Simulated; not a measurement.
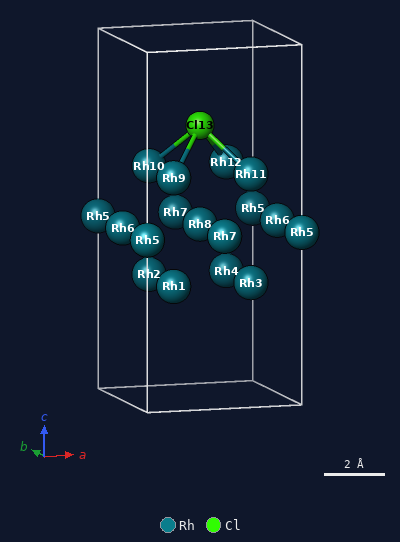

**Figure 1.** The starting structure (ball-and-stick view of the cell of the calculation, with the vacuum cut short, seen slightly off an axis; atoms are numbered from 1 in the order of the input).

# Geometry relaxation, with input and output: Rh$_{12}$Cl (part 1 of 2)

- system: Rh$_{12}$Cl (slab, 13 atoms in the cell)
- method: DFT, PBE, plane waves, PAW, PAW set soft_1, no spin polarisation

The structure derives from an entry of the Crystallography Open Database. The input holds or restrains some coordinates. Figures and captions count atoms from 1; the log counts them from 0 in places.

Input:
```yaml
crystal:
  lattice:
    - [5.4165863251, 0.0, 0.0]
    - [0.0, 5.4165863251, 0.0]
    - [0.0, 0.0, 19.173739469]
  atoms:
    - { symbol: Rh, position: [0.25, 0.25, 0.2086186686] }
    - { symbol: Rh, position: [0.25, 0.75, 0.2086186686] }
    - { symbol: Rh, position: [0.75, 0.25, 0.2086186686] }
    - { symbol: Rh, position: [0.75, 0.75, 0.2086186686] }
    - { symbol: Rh, position: [0.0, 0.0, 0.3044995961] }
    - { symbol: Rh, position: [0.0, 0.5, 0.3044995961] }
    - { symbol: Rh, position: [0.5, 0.0, 0.3044995961] }
    - { symbol: Rh, position: [0.5, 0.5, 0.3044995961] }
    - { symbol: Rh, position: [0.25, 0.25, 0.4002213278] }
    - { symbol: Rh, position: [0.25, 0.75, 0.4002213278] }
    - { symbol: Rh, position: [0.75, 0.25, 0.4002213278] }
    - { symbol: Rh, position: [0.75, 0.75, 0.4002213278] }
    - { symbol: Cl, position: [0.5, 0.5, 0.4785455376] }
basis:
  ecutwfc: "200 eV"
  ecutrho_ratio: 4
kpoints:
  mp_grid: { grid: [5, 5, 1] }
hamiltonian:
  xc: pbe
  pseudopotentials: { kind: paw, paw: { folder: soft_1 } }
scf:
  occupations: { method: gaussian, width: 0.1 }
output:
  forces: true
  eigenvalues: true
relax:
  adjacent_minimum: "off"
  f_tol: 0.025
  max_steps: 16
  constraints:
    - { sites: [0, 1, 2, 3, 4, 5, 6, 7, 8, 9, 10, 11] }
    - { sites: [12], fix: xy }
efield:
  axis: 3
  dipole_correction: true
  ramp_width: 0.04
```

Machine: 4 threads of Arm Neoverse V1, 24 GiB of memory available, shared host.

Launch command:
```bash
dft run input.yaml --threads 4 --pin off --max-ram 12288MiB --backend cpu --events-out ev --progress --plain --runs-dir out
```

What the program printed:
```
Warning: basis.ecutwfc = 200 eV is below the records' recommended 420 eV, and the density's cutoff is lower with it unless basis.ecutrho_ratio is high enough to keep the records' density cutoff: compare with a run at a higher cutoff
Warning: basis.ecutrho_ratio = 4 (ecutrho = 800 eV) is below the records' recommended 1680 eV
The last accepted step is kept in [file] (removed where the run ends without a failure and the disk answers)
Engine: dft, aarch64-unknown-linux-gnu
Pseudopotentials: kind: paw
Pseudopotential: Rh, paw, valence charge 17, recommended cutoff 420 eV (normal), [file]
Pseudopotential: Cl, paw, valence charge 7, recommended cutoff 420 eV (normal), [file]
Functional definition: PBE
  parameter kappa = 0.804
  parameter beta = 0.06672455060314922
  exchange = pbe_x(kappa = kappa, mu = beta*pi^2/3)
  correlation = pbe_c(beta = beta)
Crystal: 13 atoms, lattice volume = 562.546 Å³
Basis set: ecut = 200 eV, 3621 PW (Γ), exchange–correlation on 50×50×180 points (8 copies of the dense FFT grid, shifted against one another)
Bands: 127, of which v1, the nominal top of the filled ones, is band 106 counted from 1 (105 counted from 0)
Symmetry: 8 space group operations
Space group: P4mm (ITA 99), of the structure as read, at distance tolerance 8.3e-5 Å
k-points: 6 of 25
Non-local potential: Rh, projectors of the file, l = 0: 3, l = 1: 2, l = 2: 2, l = 3: 1
Non-local potential: Cl, projectors of the file, l = 0: 2, l = 1: 2, l = 2: 1
PAW form: soft (Blöchl's): semilocal exchange-correlation on the pseudo side does not see the compensation charge
PAW one-centre angular grid: Rh, 590 points (default); XC on 64 Gauss nodes
PAW one-centre angular grid: Cl, 110 points (default); XC on 64 Gauss nodes
Initial density: superposition of atomic densities (neutral atoms: chi_scale 0, normalization atom)
Initial wavefunctions: pseudopotential atomic-orbital guess
Functional: x = pbe(κ = 0.804, μ = 0.2195149727645171), c = pbe(β = 0.06672455060314922)
SCF iter   1: F=—  HF=-77826.292199 eV  |F-HF|=—  |Δ(HF+E_count)|=         —  Δρ=1.17e-1  dr2=6.49e1  ethr=3.10e-3  p=-0.000 e·Å  D=-1.17e-6 V/Å  ΔV_dip=0.00 eV  dr2_dipole=8.01e-1  V_vac-E_F(+/−)=5.05/5.05 eV  ⟨swp⟩=8.8  Hψ=3250  notcnv=0  defer=9
efield: sawtooth ramp at fractional position 0.8236 (placed from the atoms, in the widest stretch of the axis that holds none; the zero of the levels goes with the place), width 0.0400; the density the first Hamiltonian is built on has a dipole p = -0.000 e·Å; the dipole correction subtracts the counter field D = -1.17e-6 V/Å, which shifts the + side's vacuum level by +0.00 eV against the − side's; the planar-averaged density in the ramp window peaks in size at 1.3e-5 e/Å³
preconditioner: auto → LDOS  [metal: Δε(μ)=0.041 eV  Ē_g=5.744 eV  σ=0.100 eV  W_gap=0.23  n_scr=102 (ndim 8)  ℏωp=16.8 eV  f_vac=0.598  D(μ)=12.11/eV (n_scr^D=76)  β→1.0]
SCF iter   2: F=—  HF=-77835.390105 eV  |F-HF|=—  |Δ(HF+E_count)|=    9.10e0  Δρ=1.30e-1  dr2=1.04e2  ethr=3.10e-3  p=0.030 e·Å  D=9.54e-3 V/Å  ΔV_dip=-0.18 eV  dr2_dipole=3.24e-1  V_vac-E_F(+/−)=5.44/5.63 eV  ⟨swp⟩=3.7  Hψ=1990  notcnv=0  defer=69
SCF iter   3: F=—  HF=-77802.708758 eV  |F-HF|=—  |Δ(HF+E_count)|=    3.27e1  Δρ=2.34e-2  dr2=3.33e0  ethr=3.10e-3  p=0.024 e·Å  D=7.78e-3 V/Å  ΔV_dip=-0.15 eV  dr2_dipole=6.89e-2  V_vac-E_F(+/−)=5.43/5.58 eV  ⟨swp⟩=3.0  Hψ=1791  notcnv=0  defer=51
SCF iter   4: F=—  HF=-77801.922327 eV  |F-HF|=—  |Δ(HF+E_count)|=   7.86e-1  Δρ=3.68e-3  dr2=9.90e-2  ethr=1.58e-3  p=0.015 e·Å  D=4.73e-3 V/Å  ΔV_dip=-0.09 eV  dr2_dipole=3.73e-3  V_vac-E_F(+/−)=5.31/5.40 eV  ⟨swp⟩=2.0  Hψ=1282  notcnv=0  defer=58
SCF iter   5: F=—  HF=-77801.915124 eV  |F-HF|=—  |Δ(HF+E_count)|=   7.20e-3  Δρ=1.04e-3  dr2=1.75e-2  ethr=4.69e-5  p=0.013 e·Å  D=4.03e-3 V/Å  ΔV_dip=-0.08 eV  dr2_dipole=6.50e-4  V_vac-E_F(+/−)=5.32/5.40 eV  ⟨swp⟩=2.7  Hψ=1431  notcnv=0  defer=58
SCF iter   6: F=—  HF=-77801.914384 eV  |F-HF|=—  |Δ(HF+E_count)|=   7.40e-4  Δρ=4.12e-4  dr2=2.65e-3  ethr=8.29e-6  p=0.007 e·Å  D=2.30e-3 V/Å  ΔV_dip=-0.04 eV  dr2_dipole=2.54e-4  V_vac-E_F(+/−)=5.31/5.36 eV  ⟨swp⟩=2.0  Hψ=893  notcnv=0  defer=58
SCF iter   7: F=—  HF=-77801.913740 eV  |F-HF|=—  |Δ(HF+E_count)|=   6.44e-4  Δρ=1.38e-4  dr2=2.19e-4  ethr=1.26e-6  p=0.006 e·Å  D=1.91e-3 V/Å  ΔV_dip=-0.04 eV  dr2_dipole=2.96e-7  V_vac-E_F(+/−)=5.30/5.34 eV  ⟨swp⟩=2.0  Hψ=1004  notcnv=0  defer=58
SCF iter   8: F=—  HF=-77801.913850 eV  |F-HF|=—  |Δ(HF+E_count)|=   1.10e-4  Δρ=6.20e-5  dr2=4.96e-5  ethr=1.04e-7  p=0.005 e·Å  D=1.74e-3 V/Å  ΔV_dip=-0.03 eV  dr2_dipole=1.54e-7  V_vac-E_F(+/−)=5.30/5.34 eV  ⟨swp⟩=2.0  Hψ=1060  notcnv=0  defer=58
SCF iter   9: F=—  HF=-77801.913957 eV  |F-HF|=—  |Δ(HF+E_count)|=   1.07e-4  Δρ=2.19e-5  dr2=7.03e-6  ethr=7.41e-9  p=0.005 e·Å  D=1.56e-3 V/Å  ΔV_dip=-0.03 eV  dr2_dipole=8.19e-8  V_vac-E_F(+/−)=5.30/5.33 eV  ⟨swp⟩=14.7  Hψ=3668  notcnv=0
SCF iter  10: F=-77801.913971 eV  HF=-77801.913966 eV  |F-HF|=4.28e-6  |Δ(HF+E_count)|=   9.07e-6  Δρ=7.13e-6  dr2=4.26e-7  ethr=3.33e-9  p=0.005 e·Å  D=1.49e-3 V/Å  ΔV_dip=-0.03 eV  dr2_dipole=3.34e-9  V_vac-E_F(+/−)=5.30/5.33 eV  ⟨swp⟩=6.0  Hψ=2752  notcnv=0
WARN: efield: at this solve's end the planar-averaged density reaches 9.48e-5 e/Å³ inside the ramp window [0.7714, 0.9157] (bound 1e-5 e/Å³), and 6.65e-5 e/Å³ on another of its planes; the window's nearer edge stands 5.62 Å from this solve's nearest atom along the axis. Its work functions, free energy, forces, stress, dipole, levels and responses can be off, and this figure does not tell by how much. A short vacuum, a low `basis.ecutwfc` or `basis.ecutrho_ratio` and negative occupations (`scf.occupations.method`) can put density there. See the manual's quickstart, § The vacuum guard
SCF 1 converged in 10 iterations: F = -77801.913971 eV  dr2 = 4.26e-7
  greatest PAW one-centre occupation: 1.028 electrons in one spin orbital (limit 2), on the Rh atom at site 11 (counted from 0), in its partial waves of l = 1
relax step   1: F+E_penalty+E_count = -77801.91397052 eV  Δ(F+E_penalty+E_count) = +0.000e0 eV  max|allowed force component| = 5.189e-1 eV/Å  Δτ_max = 0.0000 Å  (10 SCF iters, dr2 threshold 1.56e-5 eV, accepted)
Initial density: handed on by an earlier stage of this run
Initial wavefunctions: those handed on with the density
iter 1 solved again at ethr=4.27e-6 eV; its pass at ethr=3.10e-3 eV (dr2=9.01e-3 eV) is discarded
SCF iter   1: F=—  HF=-77801.931551 eV  |F-HF|=—  |Δ(HF+E_count)|=         —  Δρ=9.04e-4  dr2=9.26e-3  ethr=4.27e-6  p=0.005 e·Å  D=1.49e-3 V/Å  ΔV_dip=-0.03 eV  dr2_dipole=2.41e-3  V_vac-E_F(+/−)=5.30/5.33 eV  ⟨swp⟩=2.0  Hψ=2147  notcnv=0  defer=52
efield: sawtooth ramp at fractional position 0.8236 (handed on by an earlier solve), width 0.0400; the density the first Hamiltonian is built on has a dipole p = 0.005 e·Å; the dipole correction subtracts the counter field D = 1.49e-3 V/Å, which shifts the + side's vacuum level by -0.03 eV against the − side's; the planar-averaged density in the ramp window peaks in size at 9.4e-5 e/Å³
preconditioner: auto → LDOS  [metal: Δε(μ)=0.042 eV  Ē_g=5.403 eV  σ=0.100 eV  W_gap=0.23  n_scr=102 (ndim 8)  ℏωp=16.8 eV  f_vac=0.607  D(μ)=17.23/eV (n_scr^D=122)  β→1.0]
SCF iter   2: F=—  HF=-77801.930629 eV  |F-HF|=—  |Δ(HF+E_count)|=   9.22e-4  Δρ=4.76e-4  dr2=1.51e-3  ethr=4.27e-6  p=0.001 e·Å  D=3.40e-4 V/Å  ΔV_dip=-0.01 eV  dr2_dipole=9.59e-5  V_vac-E_F(+/−)=5.32/5.32 eV  ⟨swp⟩=2.0  Hψ=925  notcnv=0  defer=52
SCF iter   3: F=—  HF=-77801.930567 eV  |F-HF|=—  |Δ(HF+E_count)|=   6.15e-5  Δρ=1.70e-4  dr2=1.68e-4  ethr=7.15e-7  p=0.000 e·Å  D=1.37e-5 V/Å  ΔV_dip=-0.00 eV  dr2_dipole=8.52e-7  V_vac-E_F(+/−)=5.32/5.33 eV  ⟨swp⟩=2.0  Hψ=1044  notcnv=0  defer=52
SCF iter   4: F=-77801.930585 eV  HF=-77801.930574 eV  |F-HF|=1.15e-5  |Δ(HF+E_count)|=   6.48e-6  Δρ=3.12e-5  dr2=1.24e-5  ethr=7.98e-9  p=-0.000 e·Å  D=-3.69e-5 V/Å  ΔV_dip=0.00 eV  dr2_dipole=5.20e-7  V_vac-E_F(+/−)=5.32/5.33 eV  ⟨swp⟩=10.3  Hψ=3768  notcnv=0
WARN: efield: at this solve's end the planar-averaged density reaches 9.49e-5 e/Å³ inside the ramp window [0.7714, 0.9157] (bound 1e-5 e/Å³), and 6.62e-5 e/Å³ on another of its planes; the window's nearer edge stands 5.58 Å from this solve's nearest atom along the axis. Its work functions, free energy, forces, stress, dipole, levels and responses can be off, and this figure does not tell by how much. A short vacuum, a low `basis.ecutwfc` or `basis.ecutrho_ratio` and negative occupations (`scf.occupations.method`) can put density there. See the manual's quickstart, § The vacuum guard
SCF 2 converged in 4 iterations: F = -77801.930585 eV  dr2 = 1.24e-5
relax step   2: F+E_penalty+E_count = -77801.93058516 eV  Δ(F+E_penalty+E_count) = -1.661e-2 eV  max|allowed force component| = 3.821e-1 eV/Å  Δτ_max = 0.0370 Å  (4 SCF iters, dr2 threshold 1.68e-5 eV, accepted)
SCF iter   1: F=—  HF=-77801.960800 eV  |F-HF|=—  |Δ(HF+E_count)|=         —  Δρ=2.47e-3  dr2=7.80e-2  ethr=3.78e-4  p=-0.000 e·Å  D=-3.44e-5 V/Å  ΔV_dip=0.00 eV  dr2_dipole=2.25e-2  V_vac-E_F(+/−)=5.33/5.33 eV  ⟨swp⟩=3.2  Hψ=1439  notcnv=0  defer=54
efield: sawtooth ramp at fractional position 0.8236 (handed on by an earlier solve), width 0.0400; the density the first Hamiltonian is built on has a dipole p = -0.000 e·Å; the dipole correction subtracts the counter field D = -3.44e-5 V/Å, which shifts the + side's vacuum level by +0.00 eV against the − side's; the planar-averaged density in the ramp window peaks in size at 9.2e-5 e/Å³
preconditioner: auto → LDOS  [metal: Δε(μ)=0.016 eV  Ē_g=5.377 eV  σ=0.100 eV  W_gap=0.09  n_scr=102 (ndim 8)  ℏωp=16.8 eV  f_vac=0.606  D(μ)=17.15/eV (n_scr^D=122)  β→1.0]
SCF iter   2: F=—  HF=-77801.954040 eV  |F-HF|=—  |Δ(HF+E_count)|=   6.76e-3  Δρ=1.31e-3  dr2=1.29e-2  ethr=3.70e-5  p=-0.015 e·Å  D=-4.91e-3 V/Å  ΔV_dip=0.09 eV  dr2_dipole=1.23e-3  V_vac-E_F(+/−)=5.40/5.31 eV  ⟨swp⟩=2.0  Hψ=1186  notcnv=0  defer=54
SCF iter   3: F=—  HF=-77801.952747 eV  |F-HF|=—  |Δ(HF+E_count)|=   1.29e-3  Δρ=5.43e-4  dr2=1.82e-3  ethr=6.10e-6  p=-0.017 e·Å  D=-5.41e-3 V/Å  ΔV_dip=0.10 eV  dr2_dipole=1.27e-5  V_vac-E_F(+/−)=5.42/5.32 eV  ⟨swp⟩=2.0  Hψ=1048  notcnv=0  defer=54
SCF iter   4: F=—  HF=-77801.952036 eV  |F-HF|=—  |Δ(HF+E_count)|=   7.11e-4  Δρ=8.62e-5  dr2=1.13e-4  ethr=8.61e-7  p=-0.018 e·Å  D=-5.68e-3 V/Å  ΔV_dip=0.11 eV  dr2_dipole=8.79e-6  V_vac-E_F(+/−)=5.42/5.31 eV  ⟨swp⟩=2.8  Hψ=1271  notcnv=0  defer=54
SCF iter   5: F=—  HF=-77801.952153 eV  |F-HF|=—  |Δ(HF+E_count)|=   1.18e-4  Δρ=4.87e-5  dr2=1.51e-5  ethr=5.37e-8  p=-0.018 e·Å  D=-5.93e-3 V/Å  ΔV_dip=0.11 eV  dr2_dipole=1.63e-8  V_vac-E_F(+/−)=5.42/5.31 eV  ⟨swp⟩=3.0  Hψ=1514  notcnv=0  defer=54
SCF iter   6: F=-77801.952208 eV  HF=-77801.952196 eV  |F-HF|=1.17e-5  |Δ(HF+E_count)|=   4.27e-5  Δρ=1.49e-5  dr2=2.70e-6  ethr=4.32e-9  p=-0.019 e·Å  D=-6.01e-3 V/Å  ΔV_dip=0.12 eV  dr2_dipole=2.67e-7  V_vac-E_F(+/−)=5.43/5.31 eV  ⟨swp⟩=13.3  Hψ=3526  notcnv=0
WARN: efield: at this solve's end the planar-averaged density reaches 9.24e-5 e/Å³ inside the ramp window [0.7714, 0.9157] (bound 1e-5 e/Å³), and 6.87e-5 e/Å³ on another of its planes; the window's nearer edge stands 5.47 Å from this solve's nearest atom along the axis. Its work functions, free energy, forces, stress, dipole, levels and responses can be off, and this figure does not tell by how much. A short vacuum, a low `basis.ecutwfc` or `basis.ecutrho_ratio` and negative occupations (`scf.occupations.method`) can put density there. See the manual's quickstart, § The vacuum guard
SCF 3 converged in 6 iterations: F = -77801.952208 eV  dr2 = 2.70e-6
relax step   3: F+E_penalty+E_count = -77801.95220787 eV  Δ(F+E_penalty+E_count) = -2.162e-2 eV  max|allowed force component| = 2.673e-2 eV/Å  Δτ_max = 0.1087 Å  (6 SCF iters, dr2 threshold 9.13e-6 eV, accepted)
SCF iter   1: F=—  HF=-77801.952511 eV  |F-HF|=—  |Δ(HF+E_count)|=         —  Δρ=2.03e-4  dr2=6.01e-4  ethr=2.69e-6  p=-0.019 e·Å  D=-6.01e-3 V/Å  ΔV_dip=0.12 eV  dr2_dipole=1.88e-4  V_vac-E_F(+/−)=5.43/5.31 eV  ⟨swp⟩=2.0  Hψ=1266  notcnv=0  defer=5
efield: sawtooth ramp at fractional position 0.8236 (handed on by an earlier solve), width 0.0400; the density the first Hamiltonian is built on has a dipole p = -0.019 e·Å; the dipole correction subtracts the counter field D = -6.01e-3 V/Å, which shifts the + side's vacuum level by +0.12 eV against the − side's; the planar-averaged density in the ramp window peaks in size at 9.2e-5 e/Å³
preconditioner: auto → LDOS  [metal: Δε(μ)=0.013 eV  Ē_g=5.374 eV  σ=0.100 eV  W_gap=0.07  n_scr=102 (ndim 8)  ℏωp=16.8 eV  f_vac=0.606  D(μ)=17.15/eV (n_scr^D=122)  β→1.0]
SCF iter   2: F=—  HF=-77801.952413 eV  |F-HF|=—  |Δ(HF+E_count)|=   9.76e-5  Δρ=1.15e-4  dr2=1.10e-4  ethr=2.85e-7  p=-0.020 e·Å  D=-6.53e-3 V/Å  ΔV_dip=0.13 eV  dr2_dipole=1.30e-5  V_vac-E_F(+/−)=5.43/5.31 eV  ⟨swp⟩=2.0  Hψ=1218  notcnv=0  defer=17
SCF iter   3: F=—  HF=-77801.952470 eV  |F-HF|=—  |Δ(HF+E_count)|=   5.64e-5  Δρ=4.05e-5  dr2=1.05e-5  ethr=5.19e-8  p=-0.020 e·Å  D=-6.57e-3 V/Å  ΔV_dip=0.13 eV  dr2_dipole=6.07e-9  V_vac-E_F(+/−)=5.44/5.31 eV  ⟨swp⟩=2.0  Hψ=1044  notcnv=0  defer=17
SCF iter   4: F=—  HF=-77801.952326 eV  |F-HF|=—  |Δ(HF+E_count)|=   1.44e-4  Δρ=1.82e-5  dr2=1.74e-6  ethr=4.98e-9  p=-0.021 e·Å  D=-6.60e-3 V/Å  ΔV_dip=0.13 eV  dr2_dipole=1.71e-7  V_vac-E_F(+/−)=5.44/5.31 eV  ⟨swp⟩=3.0  Hψ=1603  notcnv=0  defer=17
SCF iter   5: F=—  HF=-77801.952329 eV  |F-HF|=—  |Δ(HF+E_count)|=   3.56e-6  Δρ=7.43e-6  dr2=1.76e-7  ethr=8.24e-10  p=-0.021 e·Å  D=-6.63e-3 V/Å  ΔV_dip=0.13 eV  dr2_dipole=1.20e-9  V_vac-E_F(+/−)=5.44/5.31 eV  ⟨swp⟩=2.2  Hψ=1322  notcnv=0  defer=17
SCF iter   6: F=-77801.952330 eV  HF=-77801.952330 eV  |F-HF|=3.27e-8  |Δ(HF+E_count)|=   7.90e-7  Δρ=2.69e-6  dr2=9.75e-8  ethr=4.74e-11  p=-0.021 e·Å  D=-6.64e-3 V/Å  ΔV_dip=0.13 eV  dr2_dipole=4.58e-13  V_vac-E_F(+/−)=5.44/5.31 eV  ⟨swp⟩=10.7  Hψ=3219  notcnv=0
WARN: efield: at this solve's end the planar-averaged density reaches 9.22e-5 e/Å³ inside the ramp window [0.7714, 0.9157] (bound 1e-5 e/Å³), and 6.90e-5 e/Å³ on another of its planes; the window's nearer edge stands 5.46 Å from this solve's nearest atom along the axis. Its work functions, free energy, forces, stress, dipole, levels and responses can be off, and this figure does not tell by how much. A short vacuum, a low `basis.ecutwfc` or `basis.ecutrho_ratio` and negative occupations (`scf.occupations.method`) can put density there. See the manual's quickstart, § The vacuum guard
SCF 4 converged in 6 iterations: F = -77801.952330 eV  dr2 = 9.75e-8
  greatest PAW one-centre occupation: 1.028 electrons in one spin orbital (limit 2), on the Rh atom at site 9 (counted from 0), in its partial waves of l = 1
relax step   4: F+E_penalty+E_count = -77801.95232996 eV  Δ(F+E_penalty+E_count) = -1.221e-4 eV  max|allowed force component| = 9.364e-4 eV/Å  Δτ_max = 0.0093 Å  (6 SCF iters, accepted)
```

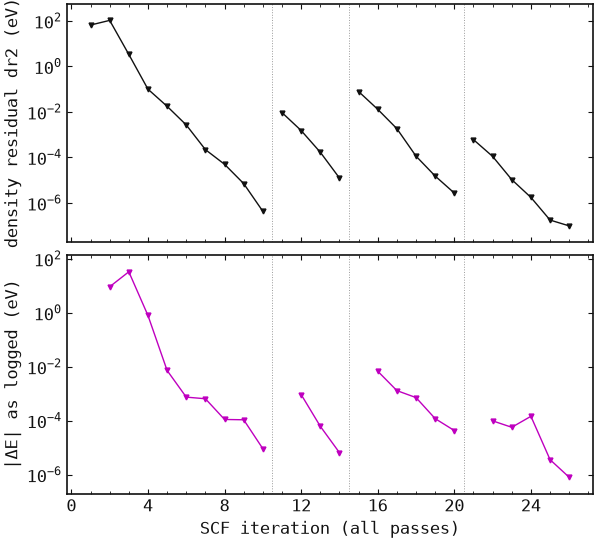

**Figure 2.** Convergence of the self-consistent field: density residual dr2 and size of the energy change against the SCF iteration. The dotted lines part the SCF passes of the relaxation: geometry steps, rejected trials and re-solves on a re-selected basis. The passes take 10, 4, 6 and 6 iterations.

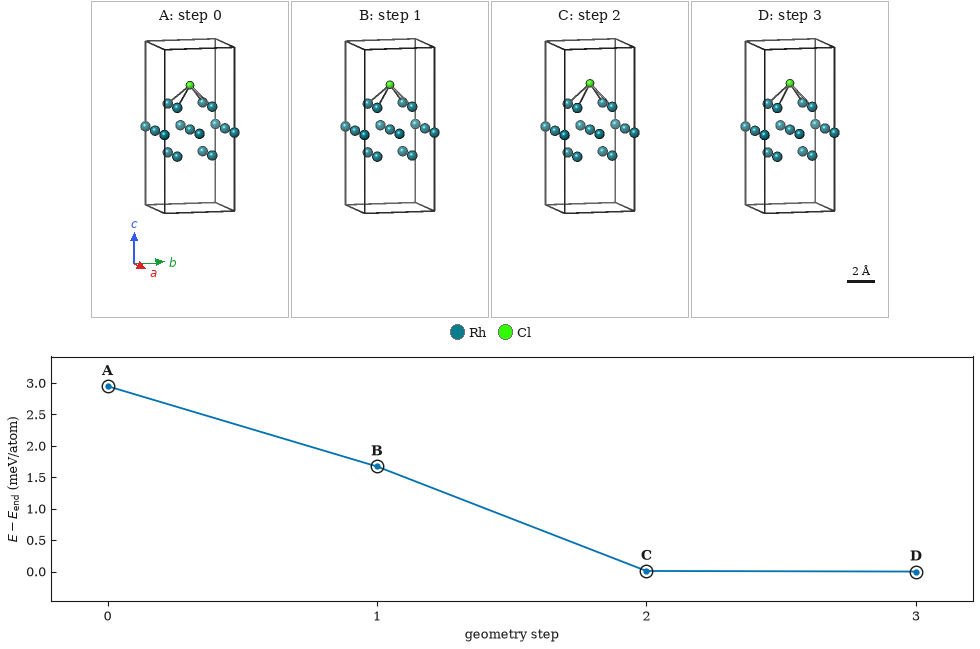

**Figure 3.** Frames of the restrained relaxation (ball-and-stick view of the cell of the calculation, with the vacuum cut short, seen slightly off an axis) above the curves, on which the letters mark them (the first geometry is step 0 here and step 1 in the log).

Time and hardware: the run behind this (13 atoms in its input) needed 20 s on 4 threads of Arm Neoverse V1. The machine was shared with other jobs. The program was a development build.
